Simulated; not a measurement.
# Phonon branches of SnAs

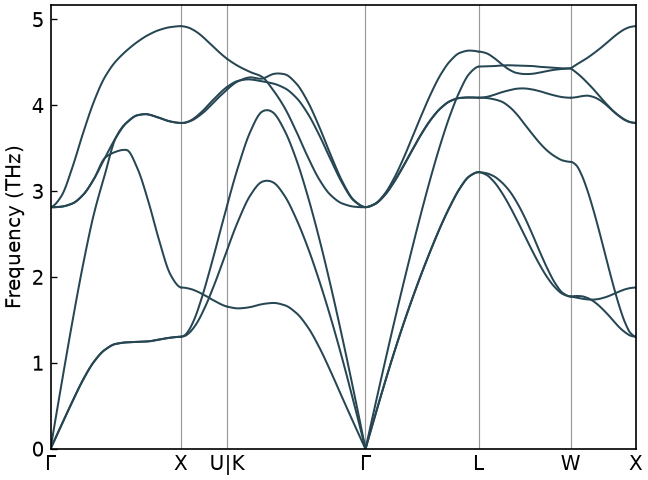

SnAs, cubic, space group Fm3̄m (No. 225), a = 5.714 Å. The plot shows phonons computed with PBEsol by density-functional perturbation theory on 4 × 4 × 4 wavevectors (a plane-wave cutoff of 1143 eV and 12 × 12 × 12 k-points).

Six branches are drawn, three for each of the two atoms of the primitive cell. The top of the dispersion is 4.92 THz, reached at X. The slopes of the acoustic branches next to Γ give speeds of sound towards X of 1.9 km/s for the two transverse waves and 5.1 km/s for the longitudinal one. Along Γ–X, for example, the two lowest branches coincide: they are the transverse acoustic pair, which reaches 1.31 THz at X. The zero-point energy comes to 20.7 meV per atom.

| point | frequencies (THz) |
| --- | --- |
| Γ | 0.00 (3×), 2.82 (3×) |
| X | 1.31 (2×), 1.88, 3.80 (2×), 4.92 |
| U, K | 1.66, 2.31, 2.83, 4.19, 4.22, 4.54 |
| L | 3.22 (2×), 4.09 (2×), 4.45, 4.63 |
| W | 1.77 (2×), 3.34, 4.09, 4.43 (2×) |

Run time: 17 min on 8 threads of Intel Xeon at 2.70GHz, shared host (DFPT phonons and electron-phonon coupling, PBEsol, SnAs, 2 atoms, k-mesh 12×12×12, cutoff 1142.9 eV, q-mesh 4×4×4).
